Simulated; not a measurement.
Geometry relaxation, with input and output: Co3O4 (part 1 of 3)

System: Co3O4 (Fd-3m, 14 atoms in the cell).
Method: DFT PBE+U, scalar-relativistic, plane waves, PAW, Ueff = 3.3 eV on Co d, spin-polarised.

The structure derives from an entry of the Crystallography Open Database. Figures and captions count atoms from 1; the log counts them from 0 in places.

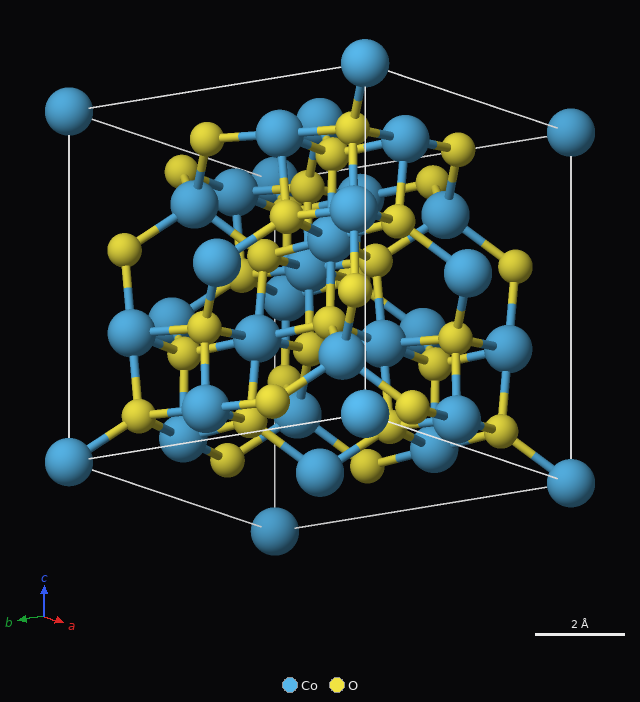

Figure 1. The input geometry (ball-and-stick view of the cell 4 times as large as that of the calculation, set on its symmetry axes, seen at an oblique angle).

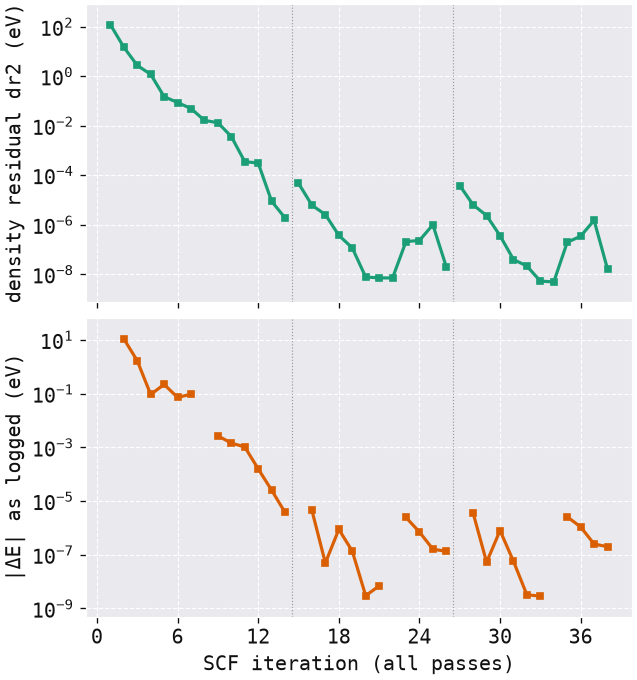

Figure 2. Convergence of the self-consistent field: density residual dr2 and size of the energy change against the SCF iteration. The dotted lines part the SCF passes of the relaxation: geometry steps, rejected trials and re-solves on a re-selected basis. The passes take 14, 12 and 12 iterations.

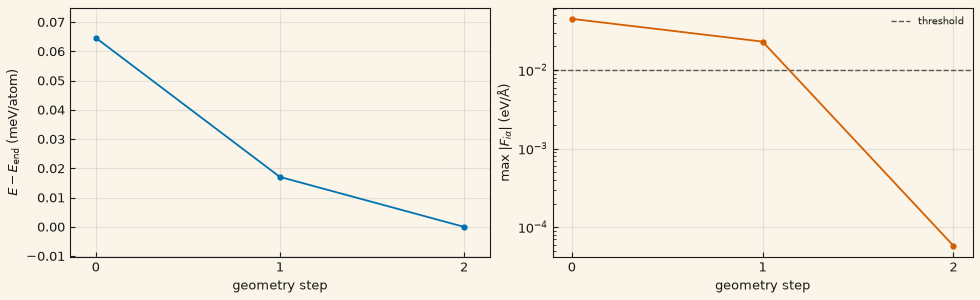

Figure 3. Progress of the relaxation, step by step (the first geometry is step 0 here and step 1 in the log). No atom moves by more than 0.005 Å. The cell stays as it was. The space group stays Fd-3m (No. 227). Over 2 geometry steps the energy falls by 0.1 meV per atom. Largest force component: 0.045 eV/Å at the start, under 0.0001 eV/Å at the end.

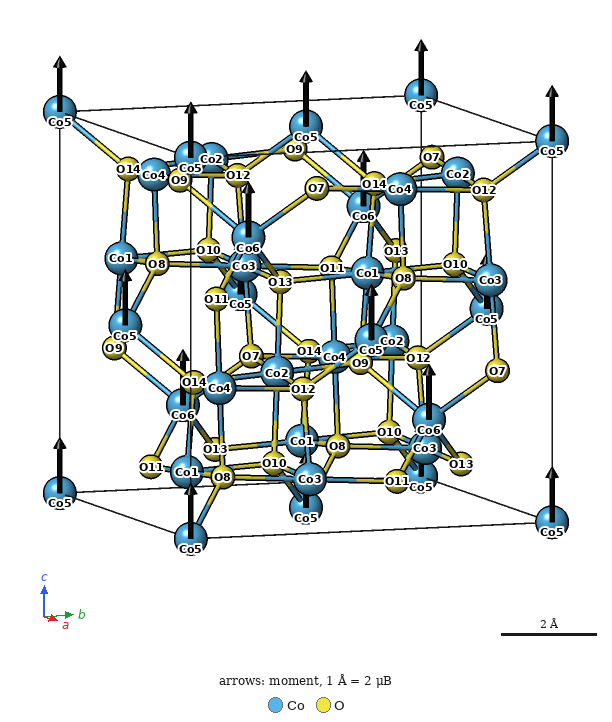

Figure 4. Magnetic moments of the sites as black arrows (ball-and-stick view of the cell 4 times as large as that of the calculation, set on its symmetry axes, seen slightly off an axis; atoms are numbered from 1 in the order of the input); small moments hardly show. The run is collinear, so the axis drawn is arbitrary. Site moments: Co5, Co6 (2.42 μB); Co1, Co2, Co3, Co4 (0.06 μB). They are counted near the atoms and needn't add up to the moment of the cell.

These pictures come from the run below.

## Input file
```yaml
crystal:
  lattice:
    - [0.0, 4.0813903857, 4.0813903857]
    - [4.0813903857, 0.0, 4.0813903857]
    - [4.0813903857, 4.0813903857, 0.0]
  atoms:
    - { symbol: Co, position: [0.625, 0.625, 0.625], spin: 0.07 }
    - { symbol: Co, position: [0.125, 0.625, 0.625], spin: 0.07 }
    - { symbol: Co, position: [0.625, 0.625, 0.125], spin: 0.07 }
    - { symbol: Co, position: [0.625, 0.125, 0.625], spin: 0.07 }
    - { symbol: Co, position: [0.0, 0.0, 0.0], spin: 2.67 }
    - { symbol: Co, position: [0.25, 0.25, 0.25], spin: 2.67 }
    - { symbol: O, position: [0.3893177339, 0.389317733, 0.3893177324] }
    - { symbol: O, position: [0.4179531993, 0.8606822676, 0.860682267] }
    - { symbol: O, position: [0.3893177324, 0.3893177339, 0.8320468007] }
    - { symbol: O, position: [0.860682267, 0.4179531993, 0.8606822661] }
    - { symbol: O, position: [0.8320468007, 0.3893177324, 0.389317733] }
    - { symbol: O, position: [0.8606822661, 0.860682267, 0.8606822676] }
    - { symbol: O, position: [0.389317733, 0.8320468007, 0.3893177339] }
    - { symbol: O, position: [0.8606822676, 0.8606822661, 0.4179531993] }
basis:
  ecutwfc: 420
  ecutrho_ratio: 4
kpoints:
  mp_grid: { grid: [4, 4, 4] }
hamiltonian:
  xc: pbe
  hubbard:
    sites:
      - { species: Co, l: d, u_eff: 3.3, starting_ns: start.occupation_matrices }
    ns_hold: { iters: 6 }
scf:
  occupations: { method: gaussian, width: 0.05 }
  lower_state_search: "off"
output:
  forces: true
  stress: true
  eigenvalues: true
  populations: true
magnetization:
  spin_polarized: true
relax:
  f_tol: 0.01
  max_steps: 40
```

Launch command:
```bash
dft run input.yaml --threads 4 --pin off --max-ram 10240MiB --backend cpu --events-out ev --progress --plain --runs-dir out
```

## Log
```
Warning: output.stress: scf.convergence.dr2_threshold = 1e-7 eV (the SCF's general default) is looser than the 1.4e-9 eV advised for a printed stress (1e-10 eV for each atom of the cell: 14). What an SCF threshold leaves in a stress goes as its square root, and in the free energy as the threshold itself, and one threshold admits the most on a small cell: of the crystals measured, under no hybrid functional and no lock of the moments, on runs that ended without the residual-converged pass, on stresses that held no estimate of that error, the worst erred by over 100 MPa in a component at 1e-7 eV an atom and by under 5 at 1e-10. Every solve of this run answers to scf.convergence.dr2_threshold, and the tensor of one is reported: a single SCF on the reported geometry and on this run's grids (its basis.xc_grid and basis.ecutrho_ratio typed), with scf.convergence.dr2_threshold at 1.4e-9 eV or tighter, prints it and tightens no other solve. Else set scf.convergence.dr2_threshold to 1.4e-9 eV or tighter. The threshold is an SCF's pass mark: one that does not reach it within its budget of iterations ends unconverged, or closes short of it on a stop that the run arms, and scf.convergence.dr2_threshold's page says what that costs each kind of run
Co: projections on atomic orbitals take those of the free atom [Ne] 3s2 3p6 3d7 4s2, of charge +0.00 (hamiltonian.pseudopotentials.projection_atoms); the dataset's partial waves leave at most 1.4e-6 of an orbital's norm unspanned inside its sphere
O: projections on atomic orbitals take those of the free atom [He] 2s2 2p4, of charge +0.00 (hamiltonian.pseudopotentials.projection_atoms); the dataset's partial waves leave at most 1.9e-8 of an orbital's norm unspanned inside its sphere
hamiltonian.hubbard.sites[].starting_ns: atoms 0, 1, 2, 3, 4, 5 take their starting occupation matrices from start.occupation_matrices, whose run converged (SHA-256 )
Engine: dft, x86_64-unknown-linux-gnu
Pseudopotentials: kind: paw
Pseudopotential: Co, paw, valence charge 17, recommended cutoff 420 eV (normal), Co.paw
Pseudopotential: O, paw, valence charge 6, recommended cutoff 420 eV (normal), O.paw
Functional definition: PBE
  parameter kappa = 0.804
  parameter beta = 0.06672455060314922
  exchange = pbe_x(kappa = kappa, mu = beta*pi^2/3)
  correlation = pbe_c(beta = beta)
Crystal: 14 atoms, lattice volume = 135.974 Å³
Basis set: ecut = 420 eV, 2685 PW (Γ), exchange–correlation on 80×80×80 points (8 copies of the dense FFT grid, shifted against one another)
Bands: 94, of which v1, the nominal top of the filled ones, is band 75 counted from 1 (74 counted from 0)
Symmetry: 48 space group operations
Space group: Fd-3m (ITA 227), of the structure as read, at distance tolerance 5.1e-5 Å
Magnetic group: BNS 227.128 (UNI 1630), of the structure as read, at distance tolerance 5.1e-5 Å
k-points: 8 of 64
Non-local potential: Co, projectors of the file, l = 0: 3, l = 1: 2, l = 2: 3, l = 3: 1
Non-local potential: O, projectors of the file, l = 0: 2, l = 1: 2, l = 2: 1
PAW form: soft (Blöchl's): semilocal exchange-correlation on the pseudo side does not see the compensation charge
PAW one-centre angular grid: Co, 590 points (default); XC on 64 Gauss nodes
PAW one-centre angular grid: O, 110 points (default); XC on 64 Gauss nodes
Initial density: superposition of atomic densities (chi_scale 0.1, normalization cell, long waves kept (reshape's long-wave potential 0.04 eV rms))
Starting moments: Σ|m| = 5.62 μB on 6 of 14 sites
Initial wavefunctions: pseudopotential atomic-orbital guess
Functional: x = pbe(κ = 0.804, μ = 0.2195149727645171), c = pbe(β = 0.06672455060314922)
SCF iter   1: F=—  HF=-35294.716125 eV  |F-HF|=—  |Δ(HF+E_count)|=         —  Δρ=1.86e-1 (↑1.57e-1 ↓1.86e-1)  dr2=1.21e2  dr2_m=1.21e0  M=4.909 μB ∫|m|=4.917 μB  β_m=0.30  ethr=3.10e-3  ⟨swp⟩=6.0  Hψ=4881  notcnv=0  defer=5
preconditioner: auto → Resta (q_TF=auto, 2.773 Å⁻¹)  ε∞=9.5  [insulator: Δε(μ)=0.096 eV  Ē_g=11.006 eV  σ=0.050 eV  W_gap=0.61  n_scr=58 (ndim 8)  ℏωp=32.2 eV  f_vac=0.000  D(μ)=6.67/eV (n_scr^D=58)  ε∞_Penn≈9.5]
spin=Collinear: Resta preconditioning applied to the charge; magnetization (m = ρ↑ − ρ↓) channel mixes plain (no charge-response kernel on spin).
SCF iter   2: F=—  HF=-35283.700354 eV  |F-HF|=—  |Δ(HF+E_count)|=    1.10e1  Δρ=9.17e-2 (↑8.38e-2 ↓9.17e-2)  dr2=1.48e1  dr2_m=1.05e0  M=6.000 μB ∫|m|=6.024 μB  β_m=0.30  ethr=3.10e-3  ⟨swp⟩=3.0  Hψ=3308  notcnv=0  defer=176
SCF iter   3: F=—  HF=-35282.017580 eV  |F-HF|=—  |Δ(HF+E_count)|=    1.68e0  Δρ=4.92e-2 (↑3.73e-2 ↓4.92e-2)  dr2=2.72e0  dr2_m=5.20e-1  M=6.000 μB ∫|m|=6.026 μB  β_m=1.00  ethr=3.10e-3  ⟨swp⟩=2.9  Hψ=2581  notcnv=0  defer=172
SCF iter   4: F=—  HF=-35281.924272 eV  |F-HF|=—  |Δ(HF+E_count)|=   9.33e-2  Δρ=2.23e-2 (↑2.22e-2 ↓2.23e-2)  dr2=1.19e0  dr2_m=1.25e-3  M=6.000 μB ∫|m|=6.051 μB  β_m=1.00  ethr=1.81e-3  ⟨swp⟩=3.0  Hψ=2918  notcnv=0  defer=172
SCF iter   5: F=—  HF=-35282.145428 eV  |F-HF|=—  |Δ(HF+E_count)|=   2.21e-1  Δρ=7.32e-3 (↑7.29e-3 ↓7.32e-3)  dr2=1.49e-1  dr2_m=1.57e-4  M=6.000 μB ∫|m|=6.055 μB  β_m=0.30  ethr=7.96e-4  ⟨swp⟩=2.6  Hψ=2342  notcnv=0  defer=172
Mixer restart at iter 5: flushing history
spin-set hold released at iteration 5 (site moments contracting): the magnetisation degrees of freedom join the quasi-Newton model from the next iteration; the mixer history was flushed
SCF iter   6: F=—  HF=-35282.217909 eV  |F-HF|=—  |Δ(HF+E_count)|=   7.25e-2  Δρ=5.12e-3 (↑5.12e-3 ↓5.04e-3)  dr2=8.60e-2  dr2_m=3.50e-4  M=6.000 μB ∫|m|=6.057 μB  β_m=0.60  ethr=9.93e-5  ⟨swp⟩=2.0  Hψ=1955  notcnv=0  defer=172
SCF iter   7: F=—  HF=-35282.313143 eV  |F-HF|=—  |Δ(HF+E_count)|=   9.52e-2  Δρ=4.30e-3 (↑3.65e-3 ↓4.30e-3)  dr2=4.94e-2  dr2_m=2.99e-4  M=6.000 μB ∫|m|=6.056 μB  β_m=0.60  ethr=5.73e-5  ⟨swp⟩=2.5  Hψ=2425  notcnv=0  defer=172
Mixer restart at iter 7: flushing history
SCF iter   8: F=—  HF=-35282.310594 eV  |F-HF|=—  |Δ(HF+E_count)|=         —  Δρ=1.87e-3 (↑1.87e-3 ↓1.69e-3)  dr2=1.63e-2  dr2_m=6.51e-5  M=6.000 μB ∫|m|=6.057 μB  β_m=0.60  ethr=3.29e-5  ⟨swp⟩=2.5  Hψ=2674  notcnv=0  defer=170
SCF iter   9: F=—  HF=-35282.313283 eV  |F-HF|=—  |Δ(HF+E_count)|=   2.69e-3  Δρ=1.92e-3 (↑1.92e-3 ↓1.92e-3)  dr2=1.32e-2  dr2_m=2.51e-5  M=6.000 μB ∫|m|=6.056 μB  β_m=0.48  ethr=1.09e-5  ⟨swp⟩=2.3  Hψ=2213  notcnv=0  defer=170
SCF iter  10: F=—  HF=-35282.311847 eV  |F-HF|=—  |Δ(HF+E_count)|=   1.44e-3  Δρ=7.20e-4 (↑7.20e-4 ↓6.80e-4)  dr2=3.64e-3  dr2_m=1.62e-5  M=6.000 μB ∫|m|=6.056 μB  β_m=0.63  ethr=8.83e-6  ⟨swp⟩=2.1  Hψ=1997  notcnv=0  defer=170
SCF iter  11: F=—  HF=-35282.312892 eV  |F-HF|=—  |Δ(HF+E_count)|=   1.04e-3  Δρ=3.14e-4 (↑2.59e-4 ↓3.14e-4)  dr2=3.53e-4  dr2_m=3.54e-6  M=6.000 μB ∫|m|=6.056 μB  β_m=0.72  ethr=2.42e-6  ⟨swp⟩=2.0  Hψ=1989  notcnv=0  defer=170
SCF iter  12: F=—  HF=-35282.313050 eV  |F-HF|=—  |Δ(HF+E_count)|=   1.58e-4  Δρ=3.02e-4 (↑3.02e-4 ↓2.94e-4)  dr2=3.08e-4  dr2_m=5.03e-7  M=6.000 μB ∫|m|=6.056 μB  β_m=0.63  ethr=2.35e-7  ⟨swp⟩=2.0  Hψ=2529  notcnv=0  defer=170
SCF iter  13: F=—  HF=-35282.313024 eV  |F-HF|=—  |Δ(HF+E_count)|=   2.55e-5  Δρ=4.17e-5 (↑4.16e-5 ↓4.17e-5)  dr2=8.87e-6  dr2_m=2.54e-8  M=6.000 μB ∫|m|=6.056 μB  β_m=0.73  ethr=2.06e-7  ⟨swp⟩=2.0  Hψ=1907  notcnv=0  defer=170
SCF iter  14: F=-35282.313027 eV  HF=-35282.313028 eV  |F-HF|=9.27e-7  |Δ(HF+E_count)|=   3.76e-6  Δρ=2.24e-5 (↑2.24e-5 ↓2.23e-5)  dr2=1.87e-6  dr2_m=1.52e-8  M=6.000 μB ∫|m|=6.056 μB  ethr=1.67e-9  ⟨swp⟩=10.9  Hψ=6459  notcnv=0
SCF 1 converged in 14 iterations: F = -35282.313027 eV  dr2 = 1.87e-6
  greatest PAW one-centre occupation: 1.003 electrons in one spin orbital (limit 2), on the Co atom at site 5 (counted from 0), in its partial waves of l = 1
relax step   1: F+E_penalty+E_count = -35282.31302688 eV  Δ(F+E_penalty+E_count) = +0.000e0 eV  max|allowed force component| = 4.499e-2 eV/Å  Δτ_max = 0.0000 Å  (14 SCF iters, dr2 threshold 2.50e-6 eV, accepted)
Initial density: handed on by an earlier stage of this run
Starting moments: Σ|m| = 5.62 μB on 6 of 14 sites; this step starts from the density that it was given
Initial wavefunctions: those handed on with the density
iter 1 solved again at ethr=3.08e-8 eV; its pass at ethr=3.10e-3 eV (dr2=4.62e-5 eV) is discarded
SCF iter   1: F=—  HF=-35282.313694 eV  |F-HF|=—  |Δ(HF+E_count)|=         —  Δρ=1.44e-4 (↑1.44e-4 ↓1.13e-4)  dr2=4.73e-5  dr2_m=1.32e-6  M=6.000 μB ∫|m|=6.056 μB  β_m=0.30  ethr=3.08e-8  ⟨swp⟩=1.9  Hψ=3898  notcnv=0  defer=64
preconditioner: auto → Resta (q_TF=auto, 2.773 Å⁻¹)  ε∞=9.4  [insulator: Δε(μ)=1.979 eV  Ē_g=11.070 eV  σ=0.050 eV  W_gap=1.00  n_scr=58 (ndim 8)  ℏωp=32.2 eV  f_vac=0.057  D(μ)=0.00/eV (n_scr^D=0)  ε∞_Penn≈9.4]
spin=Collinear: Resta preconditioning applied to the charge; magnetization (m = ρ↑ − ρ↓) channel mixes plain (no charge-response kernel on spin).
SCF iter   2: F=—  HF=-35282.313689 eV  |F-HF|=—  |Δ(HF+E_count)|=   4.48e-6  Δρ=7.32e-5 (↑5.67e-5 ↓7.32e-5)  dr2=6.11e-6  dr2_m=7.02e-7  M=6.000 μB ∫|m|=6.056 μB  β_m=0.32  ethr=3.08e-8  ⟨swp⟩=2.1  Hψ=1773  notcnv=0  defer=64
SCF iter   3: F=—  HF=-35282.313689 eV  |F-HF|=—  |Δ(HF+E_count)|=   4.95e-8  Δρ=4.52e-5 (↑4.21e-5 ↓4.52e-5)  dr2=2.56e-6  dr2_m=3.98e-7  M=6.000 μB ∫|m|=6.056 μB  β_m=0.50  ethr=4.08e-9  ⟨swp⟩=2.0  Hψ=1654  notcnv=0  defer=64
SCF iter   4: F=—  HF=-35282.313690 eV  |F-HF|=—  |Δ(HF+E_count)|=   8.81e-7  Δρ=1.43e-5 (↑8.67e-6 ↓1.43e-5)  dr2=3.72e-7  dr2_m=3.13e-8  M=6.000 μB ∫|m|=6.056 μB  β_m=0.59  ethr=1.71e-9  ⟨swp⟩=2.1  Hψ=2118  notcnv=0  defer=64
SCF iter   5: F=—  HF=-35282.313690 eV  |F-HF|=—  |Δ(HF+E_count)|=   1.38e-7  Δρ=6.72e-6 (↑4.75e-6 ↓6.72e-6)  dr2=1.16e-7  dr2_m=4.91e-9  M=6.000 μB ∫|m|=6.056 μB  β_m=0.59  ethr=2.48e-10  ⟨swp⟩=2.0  Hψ=2002  notcnv=0  defer=64
SCF iter   6: F=—  HF=-35282.313690 eV  |F-HF|=—  |Δ(HF+E_count)|=   3.00e-9  Δρ=1.85e-6 (↑1.85e-6 ↓1.50e-6)  dr2=7.70e-9  dr2_m=7.44e-10  M=6.000 μB ∫|m|=6.056 μB  β_m=0.69  ethr=7.74e-11  ⟨swp⟩=2.0  Hψ=1944  notcnv=0  defer=64
SCF iter   7: F=—  HF=-35282.313690 eV  |F-HF|=—  |Δ(HF+E_count)|=   6.91e-9  Δρ=1.45e-6 (↑1.45e-6 ↓1.23e-6)  dr2=7.09e-9  dr2_m=1.84e-10  M=6.000 μB ∫|m|=6.056 μB  β_m=0.69  ethr=5.13e-12  ⟨swp⟩=4.8  Hψ=4592  notcnv=0
Mixer restart at iter 7: flushing history
SCF iter   8: F=—  HF=-35282.313690 eV  |F-HF|=—  |Δ(HF+E_count)|=         —  Δρ=1.47e-6 (↑1.47e-6 ↓1.16e-6)  dr2=7.04e-9  dr2_m=1.81e-10  M=6.000 μB ∫|m|=6.056 μB  β_m=0.69  ethr=4.73e-12  ⟨swp⟩=1.0  Hψ=1335  notcnv=0
SCF iter   9: F=—  HF=-35282.313693 eV  |F-HF|=—  |Δ(HF+E_count)|=   2.45e-6  Δρ=1.52e-5 (↑1.19e-5 ↓1.52e-5)  dr2=2.09e-7  dr2_m=3.60e-8  M=6.000 μB ∫|m|=6.056 μB  β_m=0.85  ethr=4.69e-12  ⟨swp⟩=3.0  Hψ=3399  notcnv=0
SCF iter  10: F=—  HF=-35282.313693 eV  |F-HF|=—  |Δ(HF+E_count)|=   7.05e-7  Δρ=1.39e-5 (↑1.39e-5 ↓8.26e-6)  dr2=2.29e-7  dr2_m=3.23e-8  M=6.000 μB ∫|m|=6.056 μB  β_m=0.92  ethr=4.69e-12  ⟨swp⟩=3.0  Hψ=3108  notcnv=0
SCF iter  11: F=—  HF=-35282.313693 eV  |F-HF|=—  |Δ(HF+E_count)|=   1.62e-7  Δρ=1.94e-5 (↑1.36e-5 ↓1.94e-5)  dr2=9.96e-7  dr2_m=1.13e-8  M=6.000 μB ∫|m|=6.056 μB  β_m=0.74  ethr=4.69e-12  ⟨swp⟩=3.0  Hψ=3279  notcnv=0  recentre
SCF iter  12: F=-35282.313693 eV  HF=-35282.313693 eV  |F-HF|=1.61e-8  |Δ(HF+E_count)|=   1.34e-7  Δρ=4.52e-6 (↑4.52e-6 ↓1.58e-6)  dr2=1.98e-8  dr2_m=7.27e-9  M=6.000 μB ∫|m|=6.056 μB  ethr=4.69e-12  ⟨swp⟩=1.6  Hψ=4764  notcnv=0
SCF 2 converged in 12 iterations: F = -35282.313693 eV  dr2 = 1.98e-8
relax step   2: F+E_penalty+E_count = -35282.31369335 eV  Δ(F+E_penalty+E_count) = -6.665e-4 eV  max|allowed force component| = 2.308e-2 eV/Å  Δτ_max = 0.0014 Å  (12 SCF iters, dr2 threshold 1.27e-7 eV, accepted)
```

The PBE+U relaxation behind this (14 atoms in its input) took 16 s (wall time) on 4 threads of Intel Xeon Platinum 8375C (Ice Lake), with a peak memory of 0.79 GiB. The host was shared, and the program was a development build.
